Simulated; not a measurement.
# Run report: Ga$_{4}$N$_{4}$O, geometry relaxation (part 1 of 4)

System: Ga$_{4}$N$_{4}$O (slab, 9 atoms in the cell).
Method: DFT PBEsol, scalar-relativistic, plane waves, PAW, spin-polarised.

The structure derives from an entry of the Crystallography Open Database. The input holds or restrains some coordinates. Figures and captions count atoms from 1; the log counts them from 0 in places.

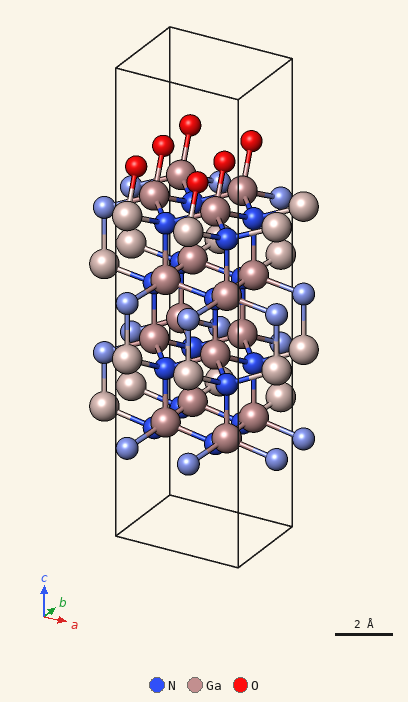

Figure 1. The input geometry (ball-and-stick view of the 2 × 2 repeat of the cell, with the vacuum cut short, seen slightly off an axis; neighbours outside the cell are drawn fainter). Near neighbours in the crystal (not all of them lie inside the picture): N has 3 Ga at 1.95 Å; Ga has 4 N at 1.92 to 2.05 Å; N has 4 Ga at 1.92 to 2.05 Å; Ga has 3 N at 1.92 Å and 1 O at 1.88 Å; O has 1 Ga at 1.88 Å.

### Key numbers

| quantity | value |
| --- | --- |
| outcome | converged under the restraints of the input |
| electrons treated | 78 |
| free energy | −17046.1961 eV |
| work function, top face | 8.32 eV |
| work function, bottom face | 6.90 eV |
| Fermi energy | 0.431 eV |
| gap on the k-point mesh | none (metallic) |
| net moment of the cell | 0.65 μB |
| integrated absolute moment | 2.09 μB |
| final volume | 209.85 Å³ |
| work function (upper face) | 8.32 eV |
| largest force (length of the vector) at the end, held atoms and coordinates included | 2.089 eV/Å |
| hardware | 2 threads of Intel Xeon (Granite Rapids), 32 GiB of memory available, shared host |
| wall time | 86 s (CPU time 2.8 min) |
| peak memory | 0.92 GiB |

### The input
```yaml
crystal:
  lattice:
    - [3.1825784872, 0.0, 0.0]
    - [-1.5912892436, 2.7561938194, 0.0]
    - [0.0, 0.0, 23.923664853]
  atoms:
    - { symbol: "N", position: [0.3333333333, 0.6666666667, 0.1671984633] }
    - { symbol: Ga, position: [0.6666666667, 0.3333333333, 0.1939427129] }
    - { symbol: "N", position: [0.6666666667, 0.3333333333, 0.2755728723] }
    - { symbol: Ga, position: [0.3333333333, 0.6666666667, 0.3023171219] }
    - { symbol: "N", position: [0.3333333333, 0.6666666667, 0.3867061031] }
    - { symbol: Ga, position: [0.6666666667, 0.3333333333, 0.4098432338] }
    - { symbol: "N", position: [0.6666666667, 0.3333333333, 0.4955714987] }
    - { symbol: Ga, position: [0.3333333333, 0.6666666667, 0.519304418] }
    - { symbol: O, position: [0.3333333333, 1.0, 0.5840133031], spin: 2.0 }
basis:
  ecutwfc: 420
kpoints:
  mp_grid: { grid: [9, 9, 1] }
hamiltonian:
  xc: pbesol
scf:
  occupations: { method: gaussian, width: 0.05 }
output:
  forces: true
  eigenvalues: true
  populations: true
magnetization:
  spin_polarized: true
relax:
  adjacent_minimum: "off"
  f_tol: 0.025
  max_steps: 16
  constraints: [{ sites: [0, 1, 2, 3, 4, 5, 6, 7] }, { sites: [8], fix: xy }]
efield:
  axis: 3
  dipole_correction: true
  ramp_width: 0.04
```

Launch command:
```bash
dft run input.yaml --threads 2 --pin off --max-ram 6144MiB --backend cpu --events-out ev --progress --plain --runs-dir out
```

### What the program printed
```
Engine: dft, x86_64-unknown-linux-gnu
Pseudopotentials: kind: paw
Pseudopotential: N, paw, valence charge 5, recommended cutoff 420 eV (normal), N.paw
Pseudopotential: Ga, paw, valence charge 13, recommended cutoff 420 eV (normal), Ga.paw
Pseudopotential: O, paw, valence charge 6, recommended cutoff 420 eV (normal), O.paw
Functional definition: PBEsol
  exchange = pbesol_x
  correlation = pbesol_c
Crystal: 9 atoms, lattice volume = 209.854 Å³
Basis set: ecut = 420 eV, 4111 PW (Γ), exchange–correlation on 48×48×320 points (8 copies of the dense FFT grid, shifted against one another)
Bands: 49, of which v1, the nominal top of the filled ones, is band 39 counted from 1 (38 counted from 0)
Symmetry: 1 space group operations
k-points: 41 of 81 (time reversal used)
Non-local potential: N, projectors of the file, l = 0: 2, l = 1: 2, l = 2: 1
Non-local potential: Ga, projectors of the file, l = 0: 2, l = 1: 2, l = 2: 3, l = 3: 1
Non-local potential: O, projectors of the file, l = 0: 2, l = 1: 2, l = 2: 1
PAW form: soft (Blöchl's): semilocal exchange-correlation on the pseudo side does not see the compensation charge
PAW frozen core: N, regenerated for the run's functional, and the local potential with it (the file was generated under x = pbe(κ = 0.804, μ = 0.2195149727645171), c = pbe(β = 0.06672455060314922))
PAW frozen core: Ga, regenerated for the run's functional, and the local potential with it (the file was generated under x = pbe(κ = 0.804, μ = 0.2195149727645171), c = pbe(β = 0.06672455060314922))
PAW frozen core: O, regenerated for the run's functional, and the local potential with it (the file was generated under x = pbe(κ = 0.804, μ = 0.2195149727645171), c = pbe(β = 0.06672455060314922))
PAW one-centre angular grid: N, 110 points (default); XC on 64 Gauss nodes
PAW one-centre angular grid: Ga, 590 points (default); XC on 64 Gauss nodes
PAW one-centre angular grid: O, 110 points (default); XC on 64 Gauss nodes
Initial density: superposition of atomic densities (neutral atoms: chi_scale 0, normalization atom)
Starting moments: Σ|m| = 2 μB on 1 of 9 sites
Initial wavefunctions: pseudopotential atomic-orbital guess
Functional: x = pbesol(κ = 0.804, μ = 0.12345679012345678), c = pbesol(β = 0.046)
```
